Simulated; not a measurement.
# H_O in HfO2 (P2_1/c): charge-transition levels and formation energies

Charge states of H_O in HfO2 (P2_1/c), set against the band edges. Model: a cell of 96 host atoms with 1 O taken out and 1 H put in.

Main program and level: unnamed code; place-levels on r2SCAN runs: charge-transition levels and formation energies with image-charge correction and potential alignment at the atomic sites; PAW set soft_1.

**1. Starting point**

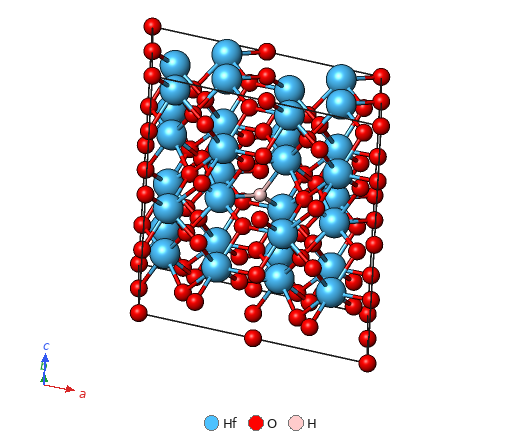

The cell as given, slightly off an axis (hafnium blue, oxygen red, hydrogen pink). Bonds to atoms that aren't drawn are left out. Some periodic images of atoms are drawn too.

The cell holds 96 atoms: 32 Hf, 63 O and 1 H. Cell: a = 10.229 Å, b = 10.363 Å, c = 10.593 Å, α = 90.0°, β = 99.5°, γ = 90.0°. It derives from HfO2 (space group P2_1/c). Nearest the centre at fractional (0.535, 0.583, 0.422): H84 at 0.00 Å, Hf73 at 2.04 Å, Hf2 at 2.05 Å, Hf88 at 2.14 Å, O91 at 2.53 Å, O22 at 2.57 Å, O93 at 2.79 Å, O81 at 2.79 Å.

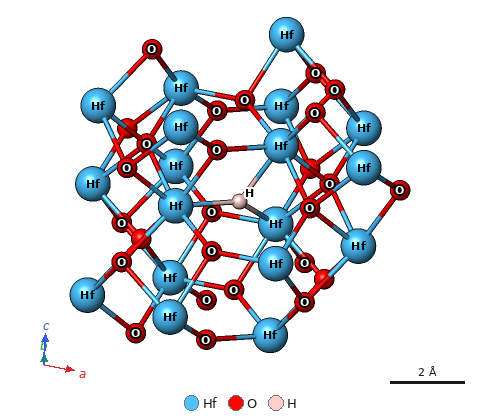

The atoms within 5 Å of the centre.

The host's dielectric constants go in as inputs: principal values (4.69, 5.07, 5.10) for the electrons alone, principal values (14.94, 18.84, 20.97) with the ions, from a response run on this crystal (DFPT, PBEsol) at that run's own cell.

The cell's shortest repeat is 10.2 Å.

**2. The runs of each charge state**

A transition level is the Fermi level at which two charge states cost the same, so each charge needs its own total energy, at its own relaxed structure.

Each atom starts 0.05 Å or so off its site in a random direction. Forces are taken at one point at (¼, ¼, ¼). The cell holds 1 electron more than the neutral one, with a uniform background that keeps it neutral on the whole.

The sampling was tested on the host first: at the k-points planned (1x1x1 shifted 0.25 0.25 0.25) its energy lies 0.000 eV an atom from the dense-mesh value, under the bound of 0.02 eV set for this test; that bounds the host's error, not the defect's.

One of the inputs; charge, spin and start change from state to state.

qm1.relax/input.yaml

```yaml
crystal:
  lattice:
    - [5.1147261, 0.0, 0.00439019]
    - [0.0, 5.18131446, 0.0]
    - [-0.87521973, 0.0, 5.22383692]
  atoms:
    - { symbol: Hf, position: [0.27617736, 0.45817268, 0.70826145] }
    - { symbol: Hf, position: [0.72382264, 0.95817268, 0.79173855] }
    - { symbol: Hf, position: [0.72382264, 0.54182732, 0.29173855] }
    - { symbol: Hf, position: [0.27617736, 0.04182732, 0.20826145] }
    - { symbol: O, position: [0.44799702, 0.74237159, 0.97842199] }
    - { symbol: O, position: [0.55200298, 0.24237159, 0.52157801] }
    - { symbol: O, position: [0.55200298, 0.25762841, 0.02157801] }
    - { symbol: O, position: [0.44799702, 0.75762841, 0.47842199] }
    - { symbol: O, position: [0.06994267, 0.3334755, 0.34426316] }
    - { symbol: O, position: [0.93005733, 0.8334755, 0.15573684] }
    - { symbol: O, position: [0.93005733, 0.6665245, 0.65573684] }
    - { symbol: O, position: [0.06994267, 0.1665245, 0.84426316] }
  supercell: [2, 2, 2]
  defects: [{ substitution: { at: 83, symbol: H } }]
total_charge: -1
basis:
  ecutwfc: 500
  xc_grid: 2
hamiltonian:
  xc: r2scan
  pseudopotentials: { kind: paw, paw: { folder: soft_1 } }
kpoints:
  mp_grid: { grid: [1, 1, 1], shift: [0.25, 0.25, 0.25] }
scf:
  occupations: { method: fixed }
  max_iter: 100
output:
  forces: true
  charged_corrections:
    epsilon: [[5.04, 0.0, 0.14], [0.0, 5.07, 0.0], [0.14, 0.0, 4.75]]
    static_epsilon: [[20.65, 0.0, 1.35], [0.0, 18.84, 0.0], [1.35, 0.0, 15.26]]
relax:
  f_tol: 0.02
  max_steps: 80
  random_displacement: { amplitude: 0.05, seed: 2560 }
checkpoint:
  write: "../qm1.relax.run"
  compress: false
  write_wavefunctions: true
  write_every: 100000
```

Run with:

```sh
$ dft run input.yaml --threads 5 --pin off --max-ram 37683MiB --backend cuda --events-out ev --progress --plain --runs-dir out
```

Defect states can disperse in a cell of this size, so the energy is taken again at a 2×2×2 shifted mesh, on the relaxed structure.

The run of this state that the levels use, under r2SCAN:

qm1.point/input.yaml

```yaml
crystal:
  checkpoint: "../qm1.relax.run"
  host: checkpoint
total_charge: -1
basis:
  ecutwfc: 500
  xc_grid: 2
hamiltonian:
  xc: r2scan
  pseudopotentials: { kind: paw, paw: { folder: soft_1 } }
kpoints:
  mp_grid: { grid: [2, 2, 2], shift: [0.5, 0.5, 0.5] }
scf:
  occupations: { method: fermi_dirac, width: 0.01 }
  max_iter: 100
output:
  forces: true
  eigenvalues: true
  charged_corrections:
    epsilon: [[5.04, 0.0, 0.14], [0.0, 5.07, 0.0], [0.14, 0.0, 4.75]]
    static_epsilon: [[20.65, 0.0, 1.35], [0.0, 18.84, 0.0], [1.35, 0.0, 15.26]]
    defect_position: [0.534971, 0.583262, 0.422132]
  eigenstates: { localisation: true }
  populations: true
  band_densities: [{ bands: [v1, v1] }, { bands: [c1, c1] }]
  write_density: true
  write_potential: true
  volumetric_format: npy
checkpoint:
  read: "../qm1.relax.run"
  write: "../qm1.point.run"
  compress: false
  write_wavefunctions: false
  write_every: 100000
```

Relaxations under r2SCAN at one point at (¼, ¼, ¼); times on 1 × NVIDIA H100 80GB HBM3 with 5 threads of AMD EPYC 7R13 (Zen 3), shared host:

```tsv
charge	moment (μB)	occupations	outcome	steps	largest displacement against the far atoms (Å)	time
−1	0	fixed	converged	10	0.50	32 s
0	1	fixed	converged	9	0.14	41 s
+1	0	fixed	converged	8	0.14	27 s
+2	1	fixed	converged	9	0.14	57 s
−1	2	fixed	converged	12	0.13	1.7 min
```

Single points under r2SCAN at a 2×2×2 shifted mesh; times on 1 × NVIDIA H100 80GB HBM3 with 5 threads of AMD EPYC 7R13 (Zen 3), shared host:

```tsv
charge	moment (μB)	occupations	outcome	time
−1	0	fermi-dirac	converged	26 s
0	1	fermi-dirac	converged	45 s
+1	0	fermi-dirac	converged	19 s
+2	1	fermi-dirac	converged	51 s
−1	2	fermi-dirac	converged	45 s
```

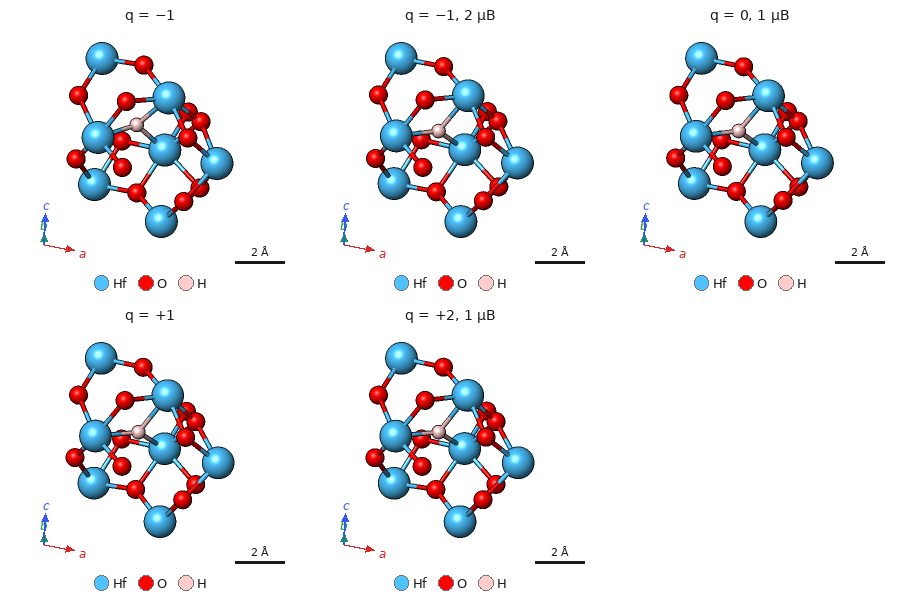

The structures near the centre after relaxation with r2SCAN, by charge.

Distances (Å) from H84 to the nearest atoms after relaxation with r2SCAN:

```tsv
charge	moment (μB)	1.	2.	3.	4.	5.	6.
−1	0	Hf 2.02	Hf 2.13	Hf 2.15	O 2.47	O 2.52	O 2.57
−1	2	Hf 2.10	Hf 2.10	Hf 2.16	O 2.46	O 2.50	O 2.67
0	1	Hf 2.09	Hf 2.10	Hf 2.17	O 2.46	O 2.51	O 2.67
+1	0	Hf 2.10	Hf 2.17	Hf 2.19	O 2.44	O 2.48	O 2.70
+2	1	Hf 2.10	Hf 2.16	Hf 2.19	O 2.44	O 2.47	O 2.70
```

**3. Levels against the band edges, r2SCAN**

A charged cell interacts with its images and the background, and its potential has another zero than the host's. place-levels removes the first by a point-charge model, screened by the static dielectric constant since the ions have relaxed around the charge, and the second by comparing potentials at atoms far from the defect.

The host is a run of the defect-free crystal in the same cutoffs, grids and k-points, so that basis and sampling errors cancel in part in the differences. Its band edges come from a run of the primitive cell that searches the zone for them. The host is run in a cell of 24 atoms on a matching mesh. Chemical potentials are energies per atom of O (O2 molecule) and H (H2 molecule), run with the same functional and cutoff.

levels.point.yaml

```yaml
host:
  run: host.point.run
  levels_from: { run: edges.point.run }
states: [qm1.point.run, q0_M1.point.run, qp1.point.run, qp2_M1.point.run, qm1_M2.point.run]
geometry_from:
  qm1.point.run: qm1.relax.run
  q0_M1.point.run: q0_M1.relax.run
  qp1.point.run: qp1.relax.run
  qp2_M1.point.run: qp2_M1.relax.run
  qm1_M2.point.run: qm1_M2.relax.run
  host.point.run: host.relax.run
chemical_potentials:
  O:
    energy: -565.989614
    dataset: <sha256 of the dataset>
  H:
    energy: -15.945394
    dataset: "<sha256 of the dataset>"
epsilon:
  - [5.04, 0.0, 0.14]
  - [0.0, 5.07, 0.0]
  - [0.14, 0.0, 4.75]
static_epsilon:
  - [20.65, 0.0, 1.35]
  - [0.0, 18.84, 0.0]
  - [1.35, 0.0, 15.26]
vertical:
  - { from: qm1.point.run, to: qm1.point_neutral.run }
  - { from: qp1.point.run, to: qp1.point_neutral.run }
  - { from: qp2_M1.point.run, to: qp2_M1.point_neutral.run }
  - { from: qm1_M2.point.run, to: qm1_M2.point_neutral.run }
```

Run with:

```sh
$ dft place-levels levels.point.yaml -- --threads 5 --pin off --max-ram 37683MiB
```

Numbers of over 12 decimals in the logs are rounded to 6 here.

Output:

```text
[... repeated set-up lines and file paths are left out, and long positions are rounded to six places ...]
(+2/+1) 0.037 eV beneath the valence edge (-0.170 eV without the band-filling correction), in the valence band
(+1/0) 4.453 eV above the valence edge, 0.143 eV under the conduction edge
(0/-1) 4.562 eV above the valence edge, 0.034 eV under the conduction edge
formation energy of charge +2: +1.946 eV with the Fermi level at the valence edge
formation energy of charge +1: +1.909 eV with the Fermi level at the valence edge
formation energy of charge 0: +6.361 eV with the Fermi level at the valence edge
formation energy of charge -1: +10.924 eV with the Fermi level at the valence edge
vertical -1 to 0: no energy, since no alignment is typed
  the change from vertical[0].from (qm1.point.run) to vertical[0].to (qm1.point_neutral.run): by its potential at epsilon [[5.04, 0, 0.14], [0, 5.07, 0], [0.14, 0, 4.75]] it stands at 0.629 0.565 0.380, with an rms radius of about 2.4 Å (1.4 1.3 1.4 Å across [...]
vertical +1 to 0: no energy, since no alignment is typed
  the change from vertical[1].from (qp1.point.run) to vertical[1].to (qp1.point_neutral.run): by its potential at epsilon [[5.04, 0, 0.14], [0, 5.07, 0], [0.14, 0, 4.75]] it stands at 0.582 0.601 0.349, with an rms radius of about 6.2 Å (3.8 3.9 3.0 Å across [...]
vertical +2 to 0: no energy, since no alignment is typed
  the change from vertical[2].from (qp2_M1.point.run) to vertical[2].to (qp2_M1.point_neutral.run): by its potential at epsilon [[5.04, 0, 0.14], [0, 5.07, 0], [0.14, 0, 4.75]] it stands at 0.988 0.639 0.349, with an rms radius of about 5.7 Å (2.2 4.0 3.4 Å [...]
vertical -1 to 0: no energy, since no alignment is typed
  the change from vertical[3].from (qm1_M2.point.run) to vertical[3].to (qm1_M2.point_neutral.run): by its potential at epsilon [[5.04, 0, 0.14], [0, 5.07, 0], [0.14, 0, 4.75]] it stands at 0.336 0.411 0.424, with an rms radius of about 3.5 Å (2.3 1.9 1.8 Å [...]
  edges by r2scan of host.levels_from (edges.point.run), its mesh sampled to repeats of 30.69 Å (the valence edge +0.092 eV and the conduction edge -0.106 eV from those of the host's own run), gap 4.596 eV; the host is sampled to repeats of 26.92 Å
  the defect's cells are sampled to repeats of 26.92 Å, like sampling
  charge +2: -539542.1430 eV with its correction of +0.088 eV, at epsilon [[20.65, 0, 1.35], [0, 18.84, 0], [1.35, 0, 15.26]], aligned at sites: -0.1729 eV, mean over 49 atomic sites at or beyond 5.11 Å from the defect at [0.5350, 0.5833, 0.4221], with [...]
  charge +1: -539529.7196 eV with its correction of +0.034 eV, at epsilon [[20.65, 0, 1.35], [0, 18.84, 0], [1.35, 0, 15.26]], aligned at sites: -0.0745 eV, mean over 49 atomic sites at or beyond 5.11 Å from the defect at [0.5350, 0.5833, 0.4221], with [...]
  charge 0: +0.000 eV for its dipole among its images, +0.006 omitted
  charge -1: -539495.5174 eV with its correction of +0.121 eV, at epsilon [[20.65, 0, 1.35], [0, 18.84, 0], [1.35, 0, 15.26]], aligned at sites: -0.0126 eV, mean over 49 atomic sites at or beyond 5.11 Å from the defect at [0.5350, 0.5833, 0.4221], with [...]
  charge -1: states[4] (qm1_M2.point.run) stands 0.207 eV higher, with a moment of 2.00 μB against 0.00
  of states[3] (qp2_M1.point.run): it parts from the run at its places by a charge that spreads by about 4 Å along one vector (1.8 Å or more is wide), by its potential at epsilon [[5.04, 0, 0.14], [0, 5.07, 0], [0.14, 0, 4.75]], taken for that of held ions [...]
  of states[2] (qp1.point.run): it parts from the run at its places by a charge that spreads by about 3.9 Å along one vector (1.8 Å or more is wide), by its potential at epsilon [[5.04, 0, 0.14], [0, 5.07, 0], [0.14, 0, 4.75]], taken for that of held ions [...]
  of states[1] (q0_M1.point.run): stability_check_not_made
  of states[4] (qm1_M2.point.run): it parts from the run at its places by a charge that spreads by about 2.3 Å along one vector (1.7 Å or more is wide), by its potential at epsilon [[5.04, 0, 0.14], [0, 5.07, 0], [0.14, 0, 4.75]], taken for that of held ions [...]
  of vertical[0].to (qm1.point_neutral.run): stability_check_not_made
  of vertical[1].from (qp1.point.run): it parts from the run at its places by a charge that spreads by about 3.9 Å along one vector (1.8 Å or more is wide), by its potential at epsilon [[5.04, 0, 0.14], [0, 5.07, 0], [0.14, 0, 4.75]], taken for that of held [...]
  vertical[1].to (qp1.point_neutral.run): levels filled in part (TS 0.004 eV): its energy is of no whole electron's
  of vertical[1].to (qp1.point_neutral.run): its moments are held at its close (magnetization.spin_locking), by a field of 0.023 eV a Bohr magneton, and its energy and levels are of the state that this holds: a run that lets them go can end lower; [...]
  of vertical[2].from (qp2_M1.point.run): its displacements don't fall off away from the defect: farther atoms stand 0.02 Å off the host's places. [...]
  vertical[2].to (qp2_M1.point_neutral.run): levels filled in part (TS 0.004 eV): its energy is of no whole electron's
  of vertical[2].to (qp2_M1.point_neutral.run): its displacements don't fall off away from the defect: farther atoms stand 0.02 Å off the host's places. [...]
  of vertical[3].from (qm1_M2.point.run): stability_check_not_made; [...]
  of vertical[3].to (qm1_M2.point_neutral.run): stability_check_not_made
```

Wall time 0.74 s (5 threads of AMD EPYC 7R13 (Zen 3), shared host).

Levels between the charges placed, in eV above the valence top:

```tsv
	gap (eV)	(+2/+1)	(+1/0)	(0/−1)
r2SCAN	4.60	-0.04	4.45	4.56
```

Corrections by state:

```tsv
charge	moment (μB)	image terms and alignment (eV)	band filling (eV)	ε used	over the lowest of its charge, as the program ranks them, band filling apart (eV)
+2	1.0	0.088	-0.133	principal values (14.94, 18.84, 20.97)	0.000
+1	0.0	0.034	-	principal values (14.94, 18.84, 20.97)	0.000
0	1.0	0.000	-	-	0.000
−1	0.0	0.121	-	principal values (14.94, 18.84, 20.97)	0.000
−1	2.0	0.112	-	principal values (14.94, 18.84, 20.97)	0.207
```

The charged structures listed were also run neutral, and place-levels reads from each pair, by the potential or the spins, how wide the charge is by which they differ; that can be the carrier of either run.

```tsv
charge	rms radius (Å)	spread where it is widest against the cell (Å)	wide from (Å)	reading
+2	5.7	4.00	1.79	wide
+1	6.2	3.94	1.79	wide
−1	2.4	1.44	1.81	narrow
```

The neutral runs of these pairs need not share the spin of the lowest neutral state, and very wide values only mean spread over the cell.

From the program's caveats on the states, each cut to its opening words:

- charge +2 (1 μB): it parts from the run at its places by a charge that spreads by about 4 Å along one vector (1.8 Å or more is wide), by its potential at epsilon [[5.04, 0, [...]
- charge +2 (1 μB): a band-filling correction moves a carrier to the host's band edge, which changes its energy by -0.133 eV
- charge +2 (1 μB): its alignment with the host at atomic sites is doubtful: the mean over the far sites moves by +0.0603 eV from their farther parts to their nearer, more than [...]
- charge +2 (1 μB): its displacements don't fall off away from the defect: farther atoms stand 0.02 Å off the host's places
- charge +2 (1 μB), 0 (1 μB), −1 (2 μB): flagged: stability check not made
- charge +1: it parts from the run at its places by a charge that spreads by about 3.9 Å along one vector (1.8 Å or more is wide), by its potential at epsilon [[5.04, 0, [...]
- charge −1 (2 μB): it parts from the run at its places by a charge that spreads by about 2.3 Å along one vector (1.7 Å or more is wide), by its potential at epsilon [[5.04, 0, [...]

The host's formation energy from the elements is -3.796 eV per atom; it sets how far the chemical potentials can move.

Limit set by the element alone; other compounds of these elements are not counted. Chemical potentials from the elements' reference states: Hf 0.00 eV, O -5.69 eV, H 0.00 eV. Formation energy by charge state (Hf-rich; gap 4.60 eV):

```tsv
charge	at valence top (eV)	at conduction bottom (eV)	correction included (eV)
+2	-3.75	5.44	-0.04
+1	-3.78	0.81	0.03
0	0.67	0.67	0.00
−1	5.23	0.63	0.12
```

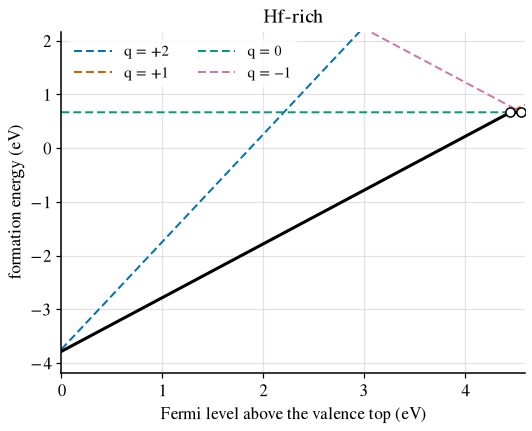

Formation energy against Fermi level; the thick line follows the lowest charge state and circles mark the transition levels.

Limit set by the element alone; other compounds of these elements are not counted. Chemical potentials from the elements' reference states: O 0.00 eV, Hf -11.39 eV, H 0.00 eV. Formation energy by charge state (O-rich; gap 4.60 eV):

```tsv
charge	at valence top (eV)	at conduction bottom (eV)	correction included (eV)
+2	1.95	11.14	-0.04
+1	1.91	6.50	0.03
0	6.36	6.36	0.00
−1	10.92	6.33	0.12
```

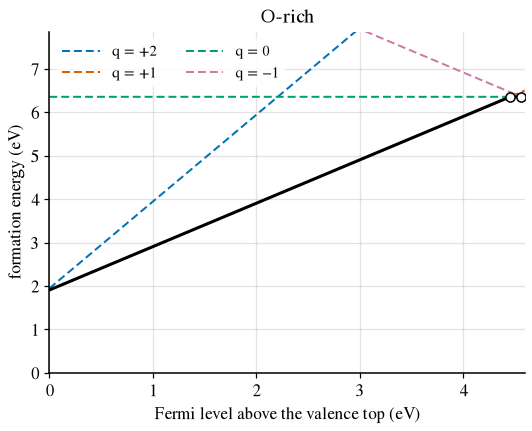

Formation energy against Fermi level; the thick line follows the lowest charge state and circles mark the transition levels.

The charge transition levels (eV, zero at the valence-band top of the host):

```tsv
	conduction bottom	valence top
H_O	4.60	0.00
```

```tsv
	level	energy (eV)
H_O	(+2/+1)	-0.04
H_O	(+1/0)	4.45
H_O	(0/−1)	4.56
```

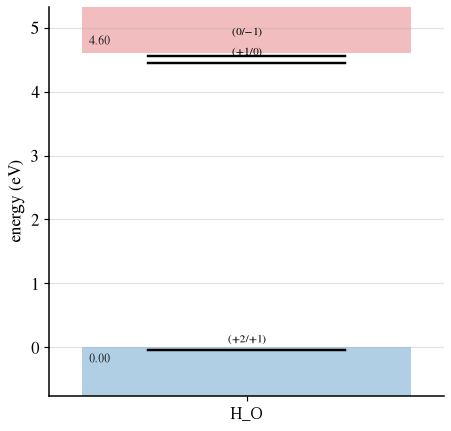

Charge transition levels. Shaded: valence and conduction bands.

**4. Effect of the sampling**

The relaxations' own energies give the levels at their sampling, for comparison.

levels.relax_mesh.yaml

```yaml
host:
  run: host.relax.run
  levels_from: { run: edges.relax.run }
states: [qm1.relax.run, q0_M1.relax.run, qp1.relax.run, qp2_M1.relax.run, qm1_M2.relax.run]
chemical_potentials:
  O:
    energy: -565.989614
    dataset: <sha256 of the dataset>
  H:
    energy: -15.945394
    dataset: "<sha256 of the dataset>"
```

Run with:

```sh
$ dft place-levels levels.relax_mesh.yaml -- --threads 5 --pin off --max-ram 37683MiB
```

Output:

```text
[...]
(+1/0) 4.449 eV above the valence edge, 0.146 eV under the conduction edge
(0/-1) 4.568 eV above the valence edge, 0.028 eV under the conduction edge
formation energy of charge +2: +1.945 eV with the Fermi level at the valence edge
formation energy of charge +1: +1.909 eV with the Fermi level at the valence edge
formation energy of charge 0: +6.358 eV with the Fermi level at the valence edge
formation energy of charge -1: +10.926 eV with the Fermi level at the valence edge
  edges by r2scan of host.levels_from (edges.relax.run), its mesh sampled to repeats of 30.69 Å (the valence edge +0.096 eV and the conduction edge -0.182 eV from those of the host's own run), gap 4.596 eV; the host is sampled to repeats of 14.56 Å
[... the lines on each state left out ...]
```

Wall time 0.24 s (5 threads).

Levels between neighbouring charges, in eV above the valence top:

```tsv
	gap (eV)	(+2/+1)	(+1/0)	(0/−1)
one point at (¼, ¼, ¼)	4.60	-0.04	4.45	4.57
a 2×2×2 shifted mesh	4.60	-0.04	4.45	4.56
```

Going from one point at (¼, ¼, ¼) to a 2×2×2 shifted mesh moves the levels that carry no band-filling term by up to 0.01 eV and formation energies against the elements by up to 0.00 eV; band-filling terms, which differ between samplings, are in these energies.

**5. What came out**

```json
{
 "gap of the host": "4.60 eV (r2SCAN)",
 "level (plus 2/plus 1)": "0.04 eV below the valence top (-0.17 eV above the valence top without the band-filling term)",
 "level (plus 1/0)": "4.45 eV above the valence top",
 "level (0/minus 1)": "4.56 eV above the valence top",
 "lowest of the charges placed, just above the valence top (0.02 eV)": "+1",
 "lowest of the charges placed, just below the conduction bottom (0.02 eV)": "−1",
 "lowest formation energy at mid-gap of the charges run, Hf-rich": "-1.49 eV",
 "lowest formation energy at mid-gap of the charges run, O-rich": "4.21 eV"
}
```

**Reading.** Of the charges placed (−1, 0, +1 and +2), the lowest changes at 4.45 eV (+1/0) and 4.56 eV (0/−1) above the valence top, in a gap of 4.60 eV. (0/−1) lies nearer to a band edge than the share of the finite-size correction in it (0.12 eV), and that correction holds for a localised charge alone. (+1/0) and (0/−1) lie 0.14 and 0.03 eV from a band edge, less than the doubt on such levels. Charges below −1 were not placed, so these runs say nothing of levels that involve them. States placed: +2 at 1 μB; +1 at 0 μB; 0 at 1 μB; −1 at 0 μB and 2 μB. Other spin states or structures, where not listed, weren't placed. The program finds carriers beyond a band edge of the host and adds a band-filling term at charge +2 (-0.13 eV); steps to such a charge show no bound level, and a defect level inside a band would be read the same way. H is taken at its element; compounds, which aren't counted here, bound the chemical potentials and would shift these formation energies. Going from one point at (¼, ¼, ¼) to a 2×2×2 shifted mesh moves the levels that carry no band-filling term by up to 0.01 eV and formation energies against the elements by up to 0.00 eV; band-filling terms, which differ between samplings, are in these energies. The program doubts the alignment of potentials for at least one state, a sign that the cell is small. Limits: r2SCAN makes the gap too small and tends to spread out bound carriers; where a gas molecule sets a chemical potential or the host's formation energy, its binding is uncorrected; spin–orbit coupling, which can matter with heavy atoms, is left out.

[Logs are printed without paths, hosts, clocks, repeated set-up lines and the standing remarks that a program may print on its own settings, such as how far it seeks lower states.]

[Hosts, paths, dates, database ids (printed as entryN), source tags and the programs' standing remarks are cut or masked in the printed files.]

[Where a table of states has a column of steps, it counts the stored structures, which are thinned; the runs took as many ionic steps or more.]

[A defect's name tells the site on which it was built; relaxed atoms can leave that site.]

[For some hosts the program warned that the k-mesh of the response run may be too coarse for force constants and the static dielectric constant; such warnings are not shown here.]
